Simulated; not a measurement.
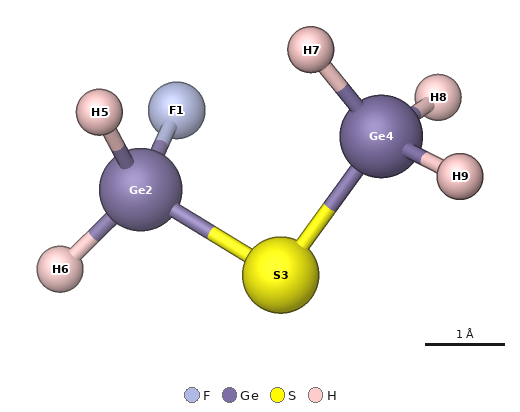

Figure 1. The input geometry (ball-and-stick view, seen at a tilt; atoms are numbered from 1 in the order of the input). Sticks mark near contacts. Bond lengths as drawn: F–Ge 1.74 Å, Ge–H 1.53 to 1.54 Å and Ge–S 2.19 to 2.24 Å.

# Ge2H5SF: molecular dynamics (part 1 of 2)

- system: Ge2H5SF, SMILES [F][GeH2][S][GeH3]
- method: RKS revPBE/6-31G*

The geometry comes from this level: PBE0-D4/def2-TZVP. Figures and captions count atoms from 1; the log counts them from 0 in places.

## The input
```yaml
crystal:
  periodic: [false, false, false]
  atoms:
    - {symbol: F, position_ang: [1.000510, 1.675974, -1.149448]}
    - {symbol: Ge, position_ang: [-0.626168, 1.047961, -1.140806]}
    - {symbol: S, position_ang: [-0.521916, -1.128097, -0.881472]}
    - {symbol: Ge, position_ang: [0.533825, -1.168782, 1.088157]}
    - {symbol: H, position_ang: [-1.299941, 1.747989, 0.046568]}
    - {symbol: H, position_ang: [-1.234819, 1.352905, -2.512705]}
    - {symbol: H, position_ang: [0.032334, 0.008337, 1.938509]}
    - {symbol: H, position_ang: [2.047227, -1.071507, 0.867720]}
    - {symbol: H, position_ang: [0.157449, -2.510976, 1.726277]}
basis:
  gaussian: {orbitals: "6-31G*"}
hamiltonian: {xc: {name: revPBE}}
md: {timestep: 1 fs, n_steps: 20, ensemble: nvt_langevin, temperature: 500, initial_velocities: maxwell_boltzmann, friction: 0.01, seed: 110}
```

Machine: 4 threads of Arm Neoverse V2, 23 GiB of memory available, shared host.

Launch command:
```bash
dft run in.yaml --threads 4 --pin off --events-out ev --progress --plain --max-ram 10444MiB
```

## Output
```
Functional definition: revPBE
  name "revPBE"
  cite "Zhang & Yang, Phys. Rev. Lett. 80, 890 (1998) doi:10.1103/PhysRevLett.80.890"
  cite "Perdew, Burke & Ernzerhof, Phys. Rev. Lett. 77, 3865 (1996) doi:10.1103/PhysRevLett.77.3865"
  parameter kappa = 1.245
  parameter beta = 0.06672455060314922
  exchange = pbe_x(kappa = kappa, mu = beta*pi^2/3)
  correlation = pbe_c(beta = beta)
1288 factors; their error is unknown
mean field evaluation 1: about -126641.9848 eV, gradient 4.2e1 eV
mean field evaluation 2: about -126633.3067 eV, gradient 8.7e1 eV
mean field evaluation 4: about -126644.5128 eV, gradient 4.3e0 eV
mean field evaluation 8: about -126644.5177 eV, gradient 1.5e-1 eV
mean field evaluation 16: about -126644.5177 eV, gradient 1.6e-5 eV
mean field -126644.51770297 eV, -4654.1001828467 hartree, gradient 1.6e-5 eV, S^2 0.000000; 0 other end points of the search recorded, 0 dependent functions left out
the calculation of the forces begins
reference -126644.51776340 eV, -4654.1001850675 hartree; 47, 47 occupied and 67, 67 virtual orbitals, 1288 factors
md step     0: t =     0.00 fs  T =   444.4 K  F+E_penalty+E_count = -126644.51770297 eV  E_kin = 0.517040 eV  (27 SCF iters)
these checks for a lower state are left out or cut short: starts, cluster_reference, orbital_swaps, neighbouring_geometries, increment
1288 factors; their error is unknown
mean field -126644.50248477 eV, -4654.0996235883 hartree, gradient 1.6e-5 eV, S^2 0.000000; 0 other end points of the search recorded, 0 dependent functions left out
[... from here on the field's lines of each further geometry are left out, up to the last ...]
md step     1: t =     1.00 fs  T =   403.6 K  F+E_penalty+E_count = -126644.50248477 eV  E_kin = 0.469527 eV  (27 SCF iters)
md step     2: t =     2.00 fs  T =   338.4 K  F+E_penalty+E_count = -126644.44994818 eV  E_kin = 0.393620 eV  (27 SCF iters)
md step     3: t =     3.00 fs  T =   271.3 K  F+E_penalty+E_count = -126644.39763048 eV  E_kin = 0.315591 eV  (28 SCF iters)
md step     4: t =     4.00 fs  T =   249.3 K  F+E_penalty+E_count = -126644.36746153 eV  E_kin = 0.290075 eV  (28 SCF iters)
md step     5: t =     5.00 fs  T =   261.9 K  F+E_penalty+E_count = -126644.36187454 eV  E_kin = 0.304623 eV  (28 SCF iters)
md step     6: t =     6.00 fs  T =   284.3 K  F+E_penalty+E_count = -126644.37718838 eV  E_kin = 0.330741 eV  (28 SCF iters)
md step     7: t =     7.00 fs  T =   337.9 K  F+E_penalty+E_count = -126644.39598654 eV  E_kin = 0.393111 eV  (28 SCF iters)
md step     8: t =     8.00 fs  T =   364.5 K  F+E_penalty+E_count = -126644.40521617 eV  E_kin = 0.424028 eV  (26 SCF iters)
md step     9: t =     9.00 fs  T =   372.5 K  F+E_penalty+E_count = -126644.40227098 eV  E_kin = 0.433348 eV  (27 SCF iters)
md step    10: t =    10.00 fs  T =   392.0 K  F+E_penalty+E_count = -126644.38061712 eV  E_kin = 0.455984 eV  (27 SCF iters)
md step    11: t =    11.00 fs  T =   317.0 K  F+E_penalty+E_count = -126644.33903499 eV  E_kin = 0.368836 eV  (27 SCF iters)
md step    12: t =    12.00 fs  T =   294.7 K  F+E_penalty+E_count = -126644.29497591 eV  E_kin = 0.342864 eV  (28 SCF iters)
md step    13: t =    13.00 fs  T =   262.0 K  F+E_penalty+E_count = -126644.27358585 eV  E_kin = 0.304823 eV  (28 SCF iters)
md step    14: t =    14.00 fs  T =   268.5 K  F+E_penalty+E_count = -126644.29037799 eV  E_kin = 0.312308 eV  (29 SCF iters)
md step    15: t =    15.00 fs  T =   281.7 K  F+E_penalty+E_count = -126644.32709820 eV  E_kin = 0.327724 eV  (29 SCF iters)
md step    16: t =    16.00 fs  T =   305.1 K  F+E_penalty+E_count = -126644.35227126 eV  E_kin = 0.354957 eV  (28 SCF iters)
md step    17: t =    17.00 fs  T =   317.6 K  F+E_penalty+E_count = -126644.34914343 eV  E_kin = 0.369435 eV  (27 SCF iters)
md step    18: t =    18.00 fs  T =   295.0 K  F+E_penalty+E_count = -126644.31816600 eV  E_kin = 0.343169 eV  (29 SCF iters)
md step    19: t =    19.00 fs  T =   262.3 K  F+E_penalty+E_count = -126644.27643508 eV  E_kin = 0.305154 eV  (28 SCF iters)
the calculation of the forces begins
reference -126644.24257448 eV, -4654.0900720614 hartree; 47, 47 occupied and 67, 67 virtual orbitals, 1288 factors
1288 factors; their error is unknown
mean field evaluation 192: about -126644.2425 eV, gradient 3.4e-4 eV
mean field -126644.24251307 eV, -4654.0900698045 hartree, gradient 1.0e-5 eV, S^2 0.000000; 1 other end points of the search recorded, 0 dependent functions left out
the calculation of the forces begins
reference -126644.24257448 eV, -4654.0900720614 hartree; 47, 47 occupied and 67, 67 virtual orbitals, 1288 factors
md step    20: t =    20.00 fs  T =   253.3 K  F+E_penalty+E_count = -126644.24251307 eV  E_kin = 0.294658 eV  (28 SCF iters)
```

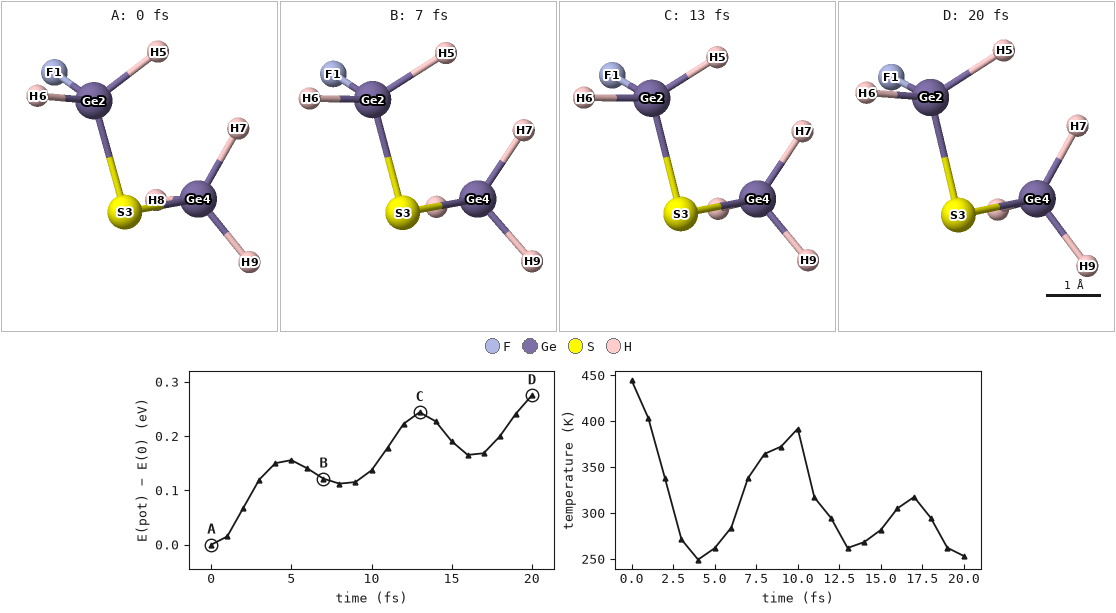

Figure 2. Frames of the molecular dynamics (ball-and-stick, seen at a tilt) above the curves, on which the letters mark them. The trajectory kept here has 21 frames over 20 fs. The temperature starts at 444 K, ranges from 249 to 444 K and averages 295 K over the second half. The potential energy ends 0.275 eV above its first value. After an unweighted best fit of the last frame on the first, the root-mean-square displacement is 0.16 Å, and H7 has moved furthest (0.29 Å).

```
Total energy: -126644.24257448 eV, -4654.0900720614 hartree
Atom 0 at     1.038990     1.615602    -1.105940 Å, force    -0.542679     0.218977     0.306889 eV/Å
Atom 1 at    -0.674053     1.089856    -1.172976 Å, force     0.572157    -0.632547     1.138035 eV/Å
Atom 2 at    -0.440605    -1.185720    -0.962830 Å, force    -0.023977     0.828188     0.726323 eV/Å
Atom 3 at     0.552998    -1.158128     1.162101 Å, force    -0.554449    -0.690446    -0.269851 eV/Å
Atom 4 at    -1.552380     1.698025     0.101999 Å, force     0.750137    -0.297341    -1.112099 eV/Å
Atom 5 at    -1.032569     1.404853    -2.625674 Å, force    -0.470487     0.150747    -0.287194 eV/Å
Atom 6 at     0.217285     0.050270     2.119738 Å, force    -0.211525    -0.245939    -0.353523 eV/Å
Atom 7 at     2.074598    -1.212555     1.014789 Å, force     0.405921     0.058470    -0.153370 eV/Å
Atom 8 at     0.086829    -2.582087     1.704437 Å, force     0.074902     0.609892     0.004790 eV/Å
Dipole moment:    -0.296582     0.165895     0.225600 e Å
```

## Trajectory as extended XYZ (Å, eV, eV/Å), 21 frames, from step=0 to step=20
```
9
Properties=species:S:1:pos:R:3:forces:R:3 step=0 time_fs=0.0 energy=-126644.51770 temperature=444.4
F     1.0005    1.6760   -1.1494    0.7393   0.3071  -0.0171
Ge   -0.6262    1.0480   -1.1408   -0.2668   0.1496   0.0129
S    -0.5219   -1.1281   -0.8815   -0.2688  -0.6022  -0.3706
Ge    0.5338   -1.1688    1.0882    0.0823   0.0135   0.1364
H    -1.2999    1.7480    0.0466   -0.2365   0.1459   0.2738
H    -1.2348    1.3529   -2.5127   -0.2075   0.0195  -0.3331
H     0.0323    0.0083    1.9385   -0.0866   0.2240   0.1864
H     2.0472   -1.0715    0.8677    0.3165   0.0131  -0.0242
H     0.1574   -2.5110    1.7263   -0.0718  -0.2705   0.1356
9
Properties=species:S:1:pos:R:3:forces:R:3 step=1 time_fs=1.0 energy=-126644.50249 temperature=403.6
F     1.0015    1.6697   -1.1505    0.7347   0.3405   0.0139
Ge   -0.6277    1.0497   -1.1440   -0.4663   0.3098   0.8156
S    -0.5195   -1.1282   -0.8835   -0.2417  -0.5739  -0.3128
Ge    0.5351   -1.1684    1.0913   -0.4712  -0.2018   0.3457
H    -1.3247    1.7449    0.0983    0.1039  -0.1440  -0.3793
H    -1.2089    1.3398   -2.5166   -0.3385   0.1077  -0.5085
H     0.0303    0.0012    1.9623   -0.0340   0.1652   0.0874
H     2.0281   -1.0965    0.8761    0.7069   0.0506  -0.0782
H     0.1334   -2.5184    1.7369    0.0062  -0.0541   0.0163
9
Properties=species:S:1:pos:R:3:forces:R:3 step=2 time_fs=2.0 energy=-126644.44995 temperature=338.4
F     1.0025    1.6639   -1.1509    0.7205   0.3657   0.0411
Ge   -0.6295    1.0512   -1.1472   -0.5936   0.3815   1.3958
S    -0.5165   -1.1295   -0.8856   -0.2211  -0.5308  -0.2638
Ge    0.5363   -1.1683    1.0944   -0.8534  -0.3530   0.5309
H    -1.3462    1.7410    0.1450    0.3470  -0.3289  -0.8670
H    -1.1860    1.3305   -2.5237   -0.4314   0.1700  -0.6194
H     0.0301   -0.0024    1.9840    0.0226   0.0944  -0.0199
H     2.0194   -1.1172    0.8821    0.9144   0.0596  -0.1012
H     0.1064   -2.5235    1.7499    0.0950   0.1416  -0.0964
9
Properties=species:S:1:pos:R:3:forces:R:3 step=3 time_fs=3.0 energy=-126644.39763 temperature=271.3
F     1.0038    1.6586   -1.1516    0.6928   0.3808   0.0684
Ge   -0.6315    1.0528   -1.1500   -0.6632   0.3961   1.6425
S    -0.5136   -1.1310   -0.8877   -0.2044  -0.4839  -0.2160
Ge    0.5372   -1.1680    1.0975   -1.0414  -0.4683   0.6463
H    -1.3612    1.7342    0.1799    0.4844  -0.4123  -1.1700
H    -1.1645    1.3241   -2.5387   -0.4606   0.1927  -0.5806
H     0.0310   -0.0081    2.0051    0.0665   0.0593  -0.1061
H     2.0186   -1.1360    0.8857    0.9536   0.0590  -0.0983
H     0.0814   -2.5247    1.7631    0.1724   0.2766  -0.1862
9
Properties=species:S:1:pos:R:3:forces:R:3 step=4 time_fs=4.0 energy=-126644.36746 temperature=249.3
F     1.0059    1.6546   -1.1526    0.6431   0.3813   0.0923
Ge   -0.6335    1.0546   -1.1525   -0.6536   0.3724   1.6707
S    -0.5108   -1.1330   -0.8902   -0.1847  -0.4243  -0.1579
Ge    0.5381   -1.1674    1.1010   -0.9958  -0.5734   0.6568
H    -1.3667    1.7266    0.2018    0.5367  -0.4327  -1.3317
H    -1.1438    1.3181   -2.5577   -0.4607   0.1958  -0.4638
H     0.0364   -0.0162    2.0249    0.0823   0.0719  -0.1532
H     2.0272   -1.1547    0.8898    0.8102   0.0588  -0.0739
H     0.0626   -2.5245    1.7711    0.2226   0.3501  -0.2392
9
Properties=species:S:1:pos:R:3:forces:R:3 step=5 time_fs=5.0 energy=-126644.36188 temperature=261.9
F     1.0082    1.6510   -1.1528    0.5859   0.3746   0.1106
Ge   -0.6358    1.0570   -1.1547   -0.5644   0.3018   1.5853
S    -0.5077   -1.1354   -0.8936   -0.1615  -0.3480  -0.0896
Ge    0.5391   -1.1670    1.1045   -0.7804  -0.6157   0.6039
H    -1.3630    1.7185    0.2107    0.5194  -0.4092  -1.3793
H    -1.1235    1.3120   -2.5763   -0.4608   0.1966  -0.3446
H     0.0438   -0.0244    2.0458    0.0925   0.0793  -0.2008
H     2.0442   -1.1712    0.8962    0.5249   0.0639  -0.0354
H     0.0492   -2.5225    1.7721    0.2445   0.3568  -0.2500
9
Properties=species:S:1:pos:R:3:forces:R:3 step=6 time_fs=6.0 energy=-126644.37719 temperature=284.3
F     1.0104    1.6477   -1.1518    0.5261   0.3666   0.1310
Ge   -0.6386    1.0597   -1.1566   -0.4227   0.1828   1.3602
S    -0.5045   -1.1381   -0.8972   -0.1386  -0.2680  -0.0268
Ge    0.5401   -1.1667    1.1079   -0.4478  -0.5836   0.4868
H    -1.3564    1.7045    0.2051    0.4469  -0.3309  -1.3087
H    -1.1028    1.3088   -2.5954   -0.4546   0.1877  -0.2029
H     0.0514   -0.0335    2.0654    0.0958   0.1009  -0.2354
H     2.0669   -1.1849    0.9035    0.1614   0.0741   0.0100
H     0.0392   -2.5145    1.7684    0.2335   0.2702  -0.2142
```

Timing: the run behind this (9 atoms in its input) took 24 s on 4 threads of Arm Neoverse V2. The machine was shared with other jobs. The program was a development build.
